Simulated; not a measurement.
**BaCo2P2 (I4/mmm): from the first guess to the electronic structure**

Task: find the zero-pressure cell of BaCo2P2 (I4/mmm) and describe its electrons.

Method: DFT r²SCAN, scalar-relativistic, plane waves, PAW (the target; the first runs use scalar-relativistic PBE).

**Experimental background.**

“EuCo2P2: A Model Molecular-Field Helical Heisenberg Antiferromagnet”, 2016, arxiv:1607.00247 reports, for a powder of BaCo2P2: lattice constant a 3.8057 ± 0.0002 Å; lattice constant c 12.4115 ± 0.0005 Å.

How close the calculation comes is told below.

### Step 1. The starting structure

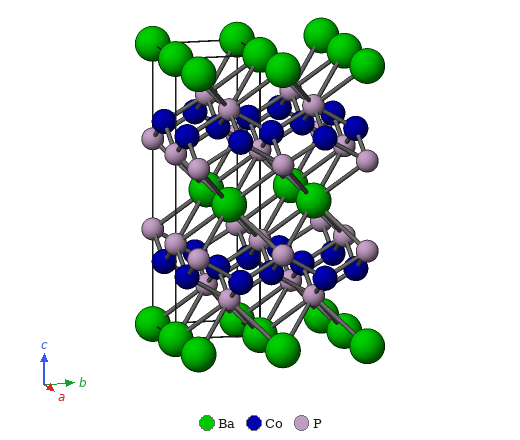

Start, viewed slightly off an axis; barium green, cobalt blue, phosphorus pink. 2×2×1 cells are drawn. Atoms on the faces are drawn again on the opposite ones. The cell drawn here is the conventional one.

As a file:

```
Ba Co P
1.0
    -1.90285    1.90285    6.20575
     1.90285   -1.90285    6.20575
     1.90285    1.90285   -6.20575
Ba Co P
1 2 2
Cartesian
  0.0000 0.0000 0.0000
  0.0000 1.9028 3.1029
  1.9028 0.0000 3.1029
  0.0000 0.0000 8.2011
  0.0000 0.0000 4.2104
```

The moments start at Co 1.50 μB.

### Step 2. Full relaxation (PBE, 8×8×8 mesh)

Input file input.yaml:

```yaml
crystal:
  lattice:
    - [-1.90285, 1.90285, 6.20575]
    - [1.90285, -1.90285, 6.20575]
    - [1.90285, 1.90285, -6.20575]
  atoms:
    - { symbol: Ba, position: [0.0, 0.0, 0.0] }
    - { symbol: Co, position: [0.75, 0.25, 0.5], spin: 1.5 }
    - { symbol: Co, position: [0.25, 0.75, 0.5], spin: 1.5 }
    - { symbol: P, position: [0.66077013, 0.66077013, 0.0] }
    - { symbol: P, position: [0.33922987, 0.33922987, 0.0] }
basis:
  ecutwfc: 420
  ecutrho_ratio: 4
kpoints:
  mp_grid: { grid: [8, 8, 8] }
hamiltonian:
  xc: pbe
scf:
  occupations: { method: gaussian, width: 0.05 }
output:
  forces: true
  stress: true
  eigenvalues: true
  populations: true
magnetization:
  spin_polarized: true
relax:
  f_tol: 0.03
  max_steps: 60
  cell: { stress_tol: 0.3 }
```

The run is started by

```bash
$ dft run input.yaml --threads 4 --pin off --max-ram 10240MiB --backend cpu --events-out ev --progress --plain --runs-dir out
```

What it wrote, shortened:

```text
Warning: RAYON_NUM_THREADS=4 ignored (pool sized by the plan → 4); use --threads N
[...]
Pseudopotentials: kind: paw
Pseudopotential: Ba, paw, valence charge 10, recommended cutoff 420 eV (normal), Ba.paw
Pseudopotential: Co, paw, valence charge 17, recommended cutoff 420 eV (normal), Co.paw
Pseudopotential: P, paw, valence charge 5, recommended cutoff 420 eV (normal), P.paw
Functional definition: PBE
[...]
Crystal: 5 atoms, lattice volume = 89.880 Å³
Basis set: ecut = 420 eV, 1777 PW (Γ), FFT grids on a1+a3, a2+a3, a3, exchange–correlation on 54×54×96 points (8 copies of the dense FFT grid, shifted against one another)
Bands: 35, of which v1, the nominal top of the filled ones, is band 27 counted from 1 (26 counted from 0)
Symmetry: 16 space group operations
Space group: I4/mmm (ITA 139), of the structure as read, at distance tolerance 4.5e-5 Å
Magnetic group: BNS 139.531 (UNI 1191), of the structure as read, at distance tolerance 4.5e-5 Å
k-points: 59 of 512
[...]
Starting moments: Σ|m| = 3 μB on 2 of 5 sites
[...]
SCF iter   1: F=—  HF=-17719.024961 eV  |F-HF|=—  |Δ(HF+E_count)|=         —  Δρ=8.01e-2 (↑8.01e-2 ↓6.59e-2)  dr2=2.23e1  dr2_m=6.91e-2  M=2.396 μB ∫|m|=2.737 μB  β_m=0.30  ethr=3.10e-3  ⟨swp⟩=10.7  Hψ=23860  notcnv=0  defer=9
[...]
spin=Collinear: Kerker preconditioning applied to the charge; magnetization (m = ρ↑ − ρ↓) channel mixes plain (no charge-response kernel on spin).
[...]
  atom   3  Co     0.00000000     0.00000000     0.00000000
  atom   4  P     -0.00000000     0.00000000    -0.00515629
  atom   5  P      0.00000000    -0.00000000     0.00515629
[...]
--- Stress (GPa, compression-positive) ---
        0.140626      -0.000000       0.000000
       -0.000000       0.140626      -0.000000
        0.000000      -0.000000       0.195311
  P = ⅓ Tr σ = 0.1589 GPa (1.589 kbar)
--- Band table (eV; the first three rows and the last of 118) ---
[...]
--- Relaxed structure (3 steps of the walk, 3 accepted, 1 SCFs on fresh bases) ---
  F+E_penalty+E_count = -17717.49352235 eV   max|allowed force component| = 5.156e-3 eV/Å   (the final SCF, on the basis selected at the relaxed cell)
  cell:  # Å, volume = 89.6107 Å³
    - [-1.8987637020287076, 1.8987637020287076, 6.213807665999388]
    - [1.8987637020287076, -1.8987637020287076, 6.213807665999388]
    - [1.8987637020287076, 1.8987637020287076, -6.213807665999388]
  atoms:
    - { symbol: Ba, position: [1.5374417464242739e-19, 1.5374417464242898e-19, 1.7463477910404646e-33] }
    - { symbol: Co, position: [0.7499999999999999, 0.24999999999999997, 0.49999999999999994] }
    - { symbol: Co, position: [0.24999999999999997, 0.7499999999999999, 0.49999999999999994] }
    - { symbol: P, position: [0.6584155417357298, 0.6584155417357298, -7.557892043516283e-34] }
    - { symbol: P, position: [0.3415844582642699, 0.3415844582642699, -7.339332415742394e-34] }
--- Löwdin populations: 5 sites ---
  site symbol       q [e]    m [muB]
     0     Ba      8.3680     0.0055
     1     Co     16.6441     0.3999
     2     Co     16.6441     0.3999
     3      P      5.6459     0.0279
     4      P      5.6459     0.0279
  spilling = 0.019481 (of n_electrons = 54.000000)
```

It took 38 s on 4 threads of Arm Neoverse V1, shared host; peak memory 0.64 GiB.

Step by step:

```csv
step,energy from step 1 (meV/atom),largest force component (eV/Å),pressure (GPa),volume (Å³/atom)
1,0.0,0.391,0.85,17.976
2,-1.8,0.116,0.81,17.834
3,-2.3,0.005,0.16,17.922
4,-2.2,0.005,0.16,17.922
```

Step 1 is the start. Step 4 repeats the geometry before it on a plane-wave basis chosen anew for the final cell, which leaves the energy as it was.

Read off: volume 17.922 Å³/atom, pressure 0.16 GPa, metallic, moments in the atoms' spheres Co 0.40 μB.

### Step 3. First run at r²SCAN

Input file input.yaml:

```yaml
crystal:
  lattice:
    - [-1.898763702, 1.898763702, 6.213807666]
    - [1.898763702, -1.898763702, 6.213807666]
    - [1.898763702, 1.898763702, -6.213807666]
  atoms:
    - { symbol: Ba, position: [0.0, 0.0, 0.0] }
    - { symbol: Co, position: [0.75, 0.25, 0.5], spin: 1.5 }
    - { symbol: Co, position: [0.25, 0.75, 0.5], spin: 1.5 }
    - { symbol: P, position: [0.6584155417, 0.6584155417, 0.0] }
    - { symbol: P, position: [0.3415844583, 0.3415844583, 0.0] }
basis:
  ecutwfc: 500
  ecutrho_ratio: 4
kpoints:
  mp_grid: { grid: [14, 14, 14] }
hamiltonian:
  xc: r2scan
scf:
  occupations: { method: gaussian, width: 0.05 }
output:
  forces: true
  stress: true
  eigenvalues: true
  populations: true
magnetization:
  spin_polarized: true
relax:
  f_tol: 0.02
  max_steps: 40
  cell: { stress_tol: 0.2, fix: [volume] }
```

The run is started by

```bash
$ dft run input.yaml --threads 4 --pin off --max-ram 10240MiB --backend cpu --events-out ev --progress --plain --runs-dir out
```

What it wrote:

```text
Warning: RAYON_NUM_THREADS=4 ignored (pool sized by the plan → 4); use --threads N
basis.fft_grid_basis auto: the FFT boxes are laid along the combinations [[1, 0, 1], [0, 1, 1], [0, 0, 1]] of the cell's own vectors, 3.798, 3.798 and 6.769 Å long. The dense box has 30×30×50 points. Along the cell's own vectors, as sized, it would have 50×50×50, 2.78 times as many. Of the 16 symmetry operations that the crystal satisfies within crystal.symmetry.tolerance (time reversal apart; of a slab, those that keep its plane) the dense box along the cell's own vectors carries 16, and the one as laid loses 12 of those. basis.fft_grid_basis: typed keeps the cell's own vectors: state it where this run's energies or levels are differenced outside the engine with another run's, or held beside a run that keeps those vectors.
Engine: dft, aarch64-unknown-linux-gnu
[... 1 set-up line as earlier in the session ...]
Pseudopotential: Ba, paw, valence charge 10, recommended cutoff 500 eV (meta_gga), Ba.paw
Pseudopotential: Co, paw, valence charge 17, recommended cutoff 500 eV (meta_gga), Co.paw
Pseudopotential: P, paw, valence charge 5, recommended cutoff 500 eV (meta_gga), P.paw
Functional definition: r2SCAN
  parameter k0 = 0.174
  parameter k1 = 0.065
  parameter a1 = 4.9479
  exchange = r2scan_x(k0 = k0, k1 = k1, a1 = a1)
  correlation = r2scan_c
Crystal: 5 atoms, lattice volume = 89.611 Å³
Basis set: ecut = 500 eV, 2267 PW (Γ), FFT grids on a1+a3, a2+a3, a3, exchange–correlation on 120×120×200 points (64 copies of the dense FFT grid, shifted against one another)
Bands: 35, of which v1, the nominal top of the filled ones, is band 27 counted from 1 (26 counted from 0)
[... 2 set-up lines as earlier in the session ...]
Magnetic group: BNS 139.531 (UNI 1191), of the structure as read, at distance tolerance 4.5e-5 Å
k-points: 244 of 2744
Non-local potential: Ba, projectors of the file, l = 0: 3, l = 1: 2, l = 2: 2, l = 3: 2
Non-local potential: Co, projectors of the file, l = 0: 3, l = 1: 2, l = 2: 3, l = 3: 1
Non-local potential: P, projectors of the file, l = 0: 2, l = 1: 2, l = 2: 2
PAW form: soft (Blöchl's): semilocal exchange-correlation on the pseudo side does not see the compensation charge
PAW frozen core: Ba, regenerated for the run's functional (the file was generated under x = pbe(κ = 0.804, μ = 0.2195149727645171), c = pbe(β = 0.06672455060314922))
PAW frozen core: Co, regenerated for the run's functional (the file was generated under x = pbe(κ = 0.804, μ = 0.2195149727645171), c = pbe(β = 0.06672455060314922))
PAW frozen core: P, regenerated for the run's functional (the file was generated under x = pbe(κ = 0.804, μ = 0.2195149727645171), c = pbe(β = 0.06672455060314922))
PAW one-centre angular grid: Ba, 302 points (default); XC on 160 Gauss nodes
PAW one-centre angular grid: Co, 590 points (default); XC on 160 Gauss nodes
PAW one-centre angular grid: P, 302 points (default); XC on 160 Gauss nodes
Initial density: superposition of atomic densities (chi_scale 0.1, normalization cell, long waves kept (reshape's long-wave potential 0.04 eV rms))
Starting moments: Σ|m| = 3 μB on 2 of 5 sites
Initial wavefunctions: pseudopotential atomic-orbital guess
Functional: x = r2scan, c = r2scan; τ floored in thin density (d = 2e-4 eV/Å³)
SCF iter   1: F=—  HF=-17750.670927 eV  |F-HF|=—  |Δ(HF+E_count)|=         —  Δρ=7.29e-2 (↑5.53e-2 ↓7.29e-2)  dr2=1.68e1  dr2_τ=5.51e-2  dr2_m=8.26e-2  M=2.847 μB ∫|m|=3.154 μB  β_m=1.00  ethr=3.10e-3  ⟨swp⟩=10.7  Hψ=95628  notcnv=0  defer=24
Mixer restart at iter 1: flushing history
preconditioner: auto → Kerker (q_TF=auto, 2.507 Å⁻¹)  [metal: Δε(μ)=0.004 eV  Ē_g=8.678 eV  σ=0.050 eV  W_gap=0.05  n_scr=24 (ndim 8)  ℏωp=23.5 eV  f_vac=0.000  D(μ)=4.90/eV (n_scr^D=50)]
spin=Collinear: Kerker preconditioning applied to the charge; magnetization (m = ρ↑ − ρ↓) channel mixes plain (no charge-response kernel on spin).
SCF iter   2: F=—  HF=-17746.908473 eV  |F-HF|=—  |Δ(HF+E_count)|=    3.76e0  Δρ=1.40e-2 (↑1.40e-2 ↓1.32e-2)  dr2=1.71e0  dr2_τ=3.69e-2  dr2_m=7.45e-3  M=2.821 μB ∫|m|=3.187 μB  β_m=1.00  ethr=3.10e-3  ⟨swp⟩=3.4  Hψ=39328  notcnv=0  defer=1306  κ⁻¹=1.0e0(r=1)
SCF iter   3: F=—  HF=-17747.719515 eV  |F-HF|=—  |Δ(HF+E_count)|=   8.11e-1  Δρ=1.79e-2 (↑9.57e-3 ↓1.79e-2)  dr2=6.81e-1  dr2_τ=9.82e-3  dr2_m=3.48e-2  M=2.622 μB ∫|m|=3.021 μB  β_m=1.00  ethr=3.10e-3  ⟨swp⟩=2.1  Hψ=23451  notcnv=0  defer=1399  κ⁻¹=2.1e-2(r=2)
SCF iter   4: F=—  HF=-17749.039694 eV  |F-HF|=—  |Δ(HF+E_count)|=    1.32e0  Δρ=1.43e-2 (↑6.54e-3 ↓1.43e-2)  dr2=3.15e-1  dr2_τ=1.70e-3  dr2_m=2.18e-2  M=2.266 μB ∫|m|=2.698 μB  β_m=1.00  ethr=1.26e-3  ⟨swp⟩=2.8  Hψ=26575  notcnv=0  defer=1399  κ⁻¹=7.5e-3(r=3)
SCF iter   5: F=—  HF=-17749.735094 eV  |F-HF|=—  |Δ(HF+E_count)|=   6.95e-1  Δρ=1.06e-2 (↑4.79e-3 ↓1.06e-2)  dr2=2.55e-1  dr2_τ=7.07e-4  dr2_m=1.29e-2  M=1.939 μB ∫|m|=2.387 μB  β_m=1.00  ethr=5.83e-4  ⟨swp⟩=3.0  Hψ=33791  notcnv=0  defer=1471  κ⁻¹=2.9e-4(r=4)
SCF iter   6: F=—  HF=-17750.134535 eV  |F-HF|=—  |Δ(HF+E_count)|=         —  Δρ=1.68e-2 (↑1.68e-2 ↓1.63e-2)  dr2=4.40e-2  dr2_τ=1.85e-3  dr2_m=2.17e-1  M=1.235 μB ∫|m|=1.636 μB  β_m=1.00  ethr=4.72e-4  ⟨swp⟩=3.0  Hψ=27120  notcnv=0  defer=1472
Mixer restart at iter 6: flushing history
SCF iter   7: F=—  HF=-17750.125024 eV  |F-HF|=—  |Δ(HF+E_count)|=   9.51e-3  Δρ=6.12e-3 (↑6.12e-3 ↓4.62e-3)  dr2=3.23e-2  dr2_τ=4.77e-4  dr2_m=1.70e-2  M=1.145 μB ∫|m|=1.504 μB  β_m=1.00  ethr=8.14e-5  ⟨swp⟩=2.0  Hψ=24724  notcnv=0  defer=1539  κ⁻¹=1.0e0(r=1)
SCF iter   8: F=—  HF=-17750.145270 eV  |F-HF|=—  |Δ(HF+E_count)|=   2.02e-2  Δρ=2.98e-3 (↑2.98e-3 ↓2.15e-3)  dr2=2.23e-2  dr2_τ=1.94e-4  dr2_m=1.56e-3  M=1.096 μB ∫|m|=1.409 μB  β_m=1.00  ethr=5.97e-5  ⟨swp⟩=2.0  Hψ=21924  notcnv=0  defer=1539  κ⁻¹=7.8e-3(r=2)
SCF iter   9: F=—  HF=-17750.179950 eV  |F-HF|=—  |Δ(HF+E_count)|=   3.47e-2  Δρ=8.27e-4 (↑7.94e-4 ↓8.27e-4)  dr2=4.57e-3  dr2_τ=4.06e-5  dr2_m=2.23e-4  M=1.017 μB ∫|m|=1.224 μB  β_m=1.00  ethr=4.13e-5  ⟨swp⟩=2.4  Hψ=33706  notcnv=0  defer=1528  κ⁻¹=2.0e-3(r=3)
SCF iter  10: F=—  HF=-17750.176744 eV  |F-HF|=—  |Δ(HF+E_count)|=   3.21e-3  Δρ=6.22e-4 (↑5.59e-4 ↓6.22e-4)  dr2=1.55e-3  dr2_τ=1.99e-5  dr2_m=1.56e-5  M=1.004 μB ∫|m|=1.195 μB  β_m=1.00  ethr=8.46e-6  ⟨swp⟩=2.1  Hψ=32845  notcnv=0  defer=1497  κ⁻¹=8.6e-4(r=4)
SCF iter  11: F=—  HF=-17750.180145 eV  |F-HF|=—  |Δ(HF+E_count)|=   3.40e-3  Δρ=3.32e-4 (↑2.40e-4 ↓3.32e-4)  dr2=2.71e-4  dr2_τ=2.01e-6  dr2_m=2.63e-5  M=1.011 μB ∫|m|=1.220 μB  β_m=1.00  ethr=2.86e-6  ⟨swp⟩=2.4  Hψ=29837  notcnv=0  defer=1498  κ⁻¹=6.0e-4(r=5)
SCF iter  12: F=—  HF=-17750.180615 eV  |F-HF|=—  |Δ(HF+E_count)|=   4.69e-4  Δρ=2.03e-4 (↑2.03e-4 ↓1.60e-4)  dr2=9.41e-5  dr2_τ=1.14e-6  dr2_m=2.09e-6  M=1.018 μB ∫|m|=1.236 μB  β_m=1.00  ethr=5.01e-7  ⟨swp⟩=2.3  Hψ=30696  notcnv=0  defer=1501  κ⁻¹=6.6e-5(r=6)
SCF iter  13: F=—  HF=-17750.180548 eV  |F-HF|=—  |Δ(HF+E_count)|=   6.64e-5  Δρ=1.02e-4 (↑8.36e-5 ↓1.02e-4)  dr2=1.87e-5  dr2_τ=5.44e-7  dr2_m=2.00e-6  M=1.017 μB ∫|m|=1.233 μB  β_m=1.00  ethr=1.74e-7  ⟨swp⟩=2.1  Hψ=25937  notcnv=0  defer=1500  κ⁻¹=3.4e-5(r=7)
SCF iter  14: F=—  HF=-17750.180562 eV  |F-HF|=—  |Δ(HF+E_count)|=   1.34e-5  Δρ=6.40e-5 (↑3.79e-5 ↓6.40e-5)  dr2=4.30e-6  dr2_τ=6.43e-8  dr2_m=6.20e-7  M=1.017 μB ∫|m|=1.232 μB  β_m=1.00  ethr=3.46e-8  ⟨swp⟩=2.0  Hψ=30303  notcnv=0  defer=1500  κ⁻¹=1.8e-6(r=8)
SCF iter  15: F=—  HF=-17750.180575 eV  |F-HF|=—  |Δ(HF+E_count)|=   1.26e-5  Δρ=3.46e-5 (↑3.46e-5 ↓2.05e-5)  dr2=1.75e-6  dr2_τ=1.06e-8  dr2_m=1.06e-7  M=1.016 μB ∫|m|=1.231 μB  β_m=1.00  ethr=7.96e-9  ⟨swp⟩=2.1  Hψ=29885  notcnv=0  defer=1500  κ⁻¹=9.6e-6(r=8)
SCF iter  16: F=—  HF=-17750.180579 eV  |F-HF|=—  |Δ(HF+E_count)|=   4.15e-6  Δρ=1.88e-5 (↑1.21e-5 ↓1.88e-5)  dr2=7.77e-7  dr2_τ=4.93e-9  dr2_m=2.43e-8  M=1.016 μB ∫|m|=1.230 μB  β_m=1.00  ethr=3.24e-9  ⟨swp⟩=2.1  Hψ=30739  notcnv=0  defer=1500  κ⁻¹=5.1e-6(r=8)
SCF iter  17: F=—  HF=-17750.180579 eV  |F-HF|=—  |Δ(HF+E_count)|=   3.51e-7  Δρ=1.53e-5 (↑1.48e-5 ↓1.53e-5)  dr2=2.70e-7  dr2_τ=8.43e-9  dr2_m=8.34e-10  M=1.016 μB ∫|m|=1.230 μB  β_m=1.00  ethr=1.44e-9  ⟨swp⟩=2.0  Hψ=30291  notcnv=0  defer=1499  κ⁻¹=1.8e-5(r=8)
SCF iter  18: F=—  HF=-17750.180579 eV  |F-HF|=—  |Δ(HF+E_count)|=   4.84e-7  Δρ=7.54e-6 (↑7.54e-6 ↓7.33e-6)  dr2=7.41e-8  dr2_τ=2.22e-9  dr2_m=9.14e-10  M=1.016 μB ∫|m|=1.230 μB  β_m=1.00  ethr=4.99e-10  ⟨swp⟩=2.0  Hψ=30292  notcnv=0  defer=1500  κ⁻¹=1.1e-5(r=8)
SCF iter  19: F=—  HF=-17750.180579 eV  |F-HF|=—  |Δ(HF+E_count)|=   5.58e-8  Δρ=8.16e-6 (↑8.16e-6 ↓4.32e-6)  dr2=1.08e-7  dr2_τ=4.19e-10  dr2_m=3.58e-9  M=1.016 μB ∫|m|=1.230 μB  β_m=1.00  ethr=1.37e-10  ⟨swp⟩=2.2  Hψ=30546  notcnv=0  defer=1500  κ⁻¹=2.6e-5(r=8)
SCF iter  20: F=-17750.180579 eV  HF=-17750.180579 eV  |F-HF|=1.34e-9  |Δ(HF+E_count)|=   1.80e-8  Δρ=2.01e-6 (↑2.01e-6 ↓1.42e-6)  dr2=6.09e-9  dr2_τ=1.07e-10  dr2_m=9.01e-10  M=1.016 μB ∫|m|=1.230 μB  ethr=1.37e-10  ⟨swp⟩=11.1  Hψ=97780  notcnv=0
SCF 1 converged in 20 iterations: F = -17750.180579 eV  dr2 = 6.09e-9
relax step   1: F+E_penalty+E_count = -17750.18057856 eV  Δ(F+E_penalty+E_count) = +0.000e0 eV  max|allowed force component| = 5.360e-1 eV/Å  Δτ_max = 0.0000 Å  P = -1.520 GPa  Ω = 89.611 Å³  fix = [volume]  reactions: volume -1.520 GPa  (20 SCF iters, dr2 threshold 1.00e-7 eV, accepted)
[... 19 lines left out ...]
relax step   2: F+E_penalty+E_count = -17750.19830454 eV  Δ(F+E_penalty+E_count) = -1.773e-2 eV  max|allowed force component| = 2.119e-1 eV/Å  Δτ_max = 0.0229 Å  P = -0.767 GPa  Ω = 89.611 Å³  energy of the carried Pulay correction = -1.984e-17 eV  fix = [volume]  reactions: volume -0.767 GPa  (12 SCF iters, dr2 threshold 5.00e-7 eV, accepted)
[... 16 lines left out ...]
relax step   3: F+E_penalty+E_count = -17750.20178823 eV  Δ(F+E_penalty+E_count) = -3.484e-3 eV  max|allowed force component| = 7.495e-3 eV/Å  Δτ_max = 0.0153 Å  P = -0.275 GPa  Ω = 89.611 Å³  energy of the carried Pulay correction = -4.961e-18 eV  fix = [volume]  reactions: volume -0.275 GPa  (12 SCF iters, dr2 threshold 5.00e-7 eV, accepted)
[... 16 lines left out ...]
relax step   4: F+E_penalty+E_count = -17750.20180213 eV  Δ(F+E_penalty+E_count) = -1.390e-5 eV  max|allowed force component| = 7.458e-3 eV/Å  Δτ_max = 0.0000 Å  P = -0.274 GPa  Ω = 89.611 Å³  fix = [volume]  reactions: volume -0.274 GPa  stress off target by 2.88e-2 GPa on what of the cell is left free  SCF on the basis re-selected at this cell (its energy is not comparable with the rows above)  (11 SCF iters)
basis re-selected at this cell: Δ(F+E_penalty+E_count) = -1.390e-5 eV, ΔP = +0.001 GPa vs the last step (what re-selecting the basis moved, of the pressure what is left beyond the Pulay correction that the steps carried, after the strain that the cell walked since its last selection, with what the two solves' SCF thresholds leave and, on support functions, any second-order correction that the steps lacked; it is no measure of the basis error at this ecutwfc). This SCF's stress stands 2.88e-2 GPa from its target on what of the cell is left free (relax.cell.stress_tol is 2.00e-1 GPa) and its largest allowed force component is 7.46e-3 eV/Å (relax.f_tol is 2.00e-2 eV/Å): within both
SCF converged after 11 iterations
Stability not checked: this state was not tested for a lower state beside it, because the mixer in use, unlike msr1, does not test its closes by its own steps (another_mixer; see scf.mixing.algorithm and scf.lower_state_search)
Magnetization: 1.0536 μB (27.5268 up, 26.4732 down)
Absolute magnetization: 1.2772 μB (∫|ρ↑−ρ↓|, with the PAW one-centre terms)
Spin contamination: 0.0594 ħ² per cell (⟨S²⟩ above its minimum at these occupations)
Per-site moments (μB) at R_I (Å): [(0.00013841905228246674, 1.3825599446336476), (0.5574519518506299, 0.9058750620344325), (0.5574519518506299, 0.9058750620344325), (0.0009523600449022289, 0.9058750620344327), (0.0009523600449021834, 0.9058750620344325)]
Free energy (F): -17750.201802 eV
Harris-Foulkes:  -17750.201802 eV  (|F-HF|=4.51e-10)
Internal energy: -17750.199185 eV  (E = F + TS)
E sigma→0 (E₀):  -17750.200493 eV
Entropy (-TS):   -0.002617 eV (-0.523 meV/atom)
Fermi energy:    12.390738 eV
--- Per-component energies (eV) ---
  E_band       = -715.419173
  E_kinetic    = 1230.759604
  E_local      = -10156.218617  (includes V_loc(G=0)·N_el)
  E_nonlocal   = 1038.816167
  E_hartree    = 4473.817840
  E_xc         = -593.753497
  E_vxc        = -744.425728  (∫ρ·V_xc dr)
  E_paw        = -9455.326483  (= ΣΔE_a)
  E_vpaw       = -1074.844281  (= ΣTr[D̂ρ^β])
  E_aug_tail   = 0.000072  (compensation charges beyond the density's cutoff)
  E_vtau       = 42.860494  (kinetic-family band-sum trace: ∫τ·v_τ [+ j·A + Jᵃ·Aᵃ] dr)
  E_ewald      = -4287.592589
  E_core_change = -0.701681  (= ΣΔE_core)
  E_smearing   = -0.002617  (= −TS)
  E_closure    = -0.000000  (closes the sum)
  Σ components = -17750.201802   (vs F -17750.201802, Δ=0.00e0)
--- Forces (eV/Å), atoms counted from 1 ---
  atom   1  Ba     0.00000000     0.00000000     0.00000000
  atom   2  Co    -0.00000000     0.00000000     0.00000000
  atom   3  Co     0.00000000     0.00000000     0.00000000
  atom   4  P      0.00000000     0.00000000    -0.00745846
  atom   5  P      0.00000000    -0.00000000     0.00745846
  max |Σ_I F_I| component: 1.04e-17 eV/Å
--- Stress (GPa, compression-positive) ---
       -0.259977       0.000000       0.000000
        0.000000      -0.259977       0.000000
        0.000000      -0.000000      -0.303188
  P = ⅓ Tr σ = -0.2744 GPa (-2.744 kbar)
--- Band table (eV; the first three rows and the last of 488) ---
  k-point 0 ↑: bands = ["-86.5995", "-86.5865", "-48.6432", "-48.6432", "-48.5701", "-48.5701", "-48.1458", "-48.1298", "-16.7154", "-1.8723", "-1.1860", "-1.1860", "-0.8902", "1.6839", "6.7153", "7.8005", "8.0245", "8.0245", "8.3455", "8.5956", "8.5956", "10.5095", "10.7667", "10.9999", "11.2170", "11.4923", "11.4923", "12.8162", "14.8429", "14.8429", "15.1202", "16.1174", "16.2288", "16.8640", "17.0535"]
[... 3 lines left out ...]
--- Relaxed structure (3 steps of the walk, 3 accepted, 1 SCFs on fresh bases) ---
  F+E_penalty+E_count = -17750.20180213 eV   max|allowed force component| = 7.458e-3 eV/Å   (the final SCF, on the basis selected at the relaxed cell)
  cell:  # Å, volume = 89.6107 Å³
    - [-1.9046023564053256, 1.9046023564053256, 6.17576858043905]
    - [1.9046023564053256, -1.9046023564053256, 6.17576858043905]
    - [1.9046023564053256, 1.9046023564053256, -6.17576858043905]
  atoms:
    - { symbol: Ba, position: [1.1166895206420168e-19, 1.1166895206420165e-19, -2.1712516322391372e-35] }
    - { symbol: Co, position: [0.75, 0.24999999999999997, 0.5] }
    - { symbol: Co, position: [0.24999999999999997, 0.75, 0.5] }
    - { symbol: P, position: [0.6614895956618564, 0.6614895956618564, 2.986317043866767e-36] }
    - { symbol: P, position: [0.33851040433814344, 0.33851040433814344, 4.0911322308791114e-36] }
--- Löwdin populations: 5 sites ---
  site symbol       q [e]    m [muB]
     0     Ba      8.3509    -0.0018
     1     Co     16.6413     0.5381
     2     Co     16.6413     0.5381
     3      P      5.6696     0.0258
     4      P      5.6696     0.0258
  spilling = 0.019026 (of n_electrons = 54.000000)
```

It took 6 min on 4 threads of Arm Neoverse V1, shared host; peak memory 1.7 GiB.

Step by step:

```csv
step,energy from step 1 (meV/atom),largest force component (eV/Å),pressure (GPa),volume (Å³/atom)
1,0.0,0.536,-1.52,17.922
2,-3.5,0.212,-0.77,17.922
3,-4.2,0.007,-0.27,17.922
4,-4.2,0.007,-0.27,17.922
```

Step 1 is the start. Step 4 repeats the geometry before it on a plane-wave basis chosen anew for the final cell, which leaves the energy as it was.

This gives: volume 17.922 Å³/atom, pressure -0.27 GPa, no gap, moments in the atoms' spheres Co 0.56 μB.

(Part 1 of 2 ends here.)
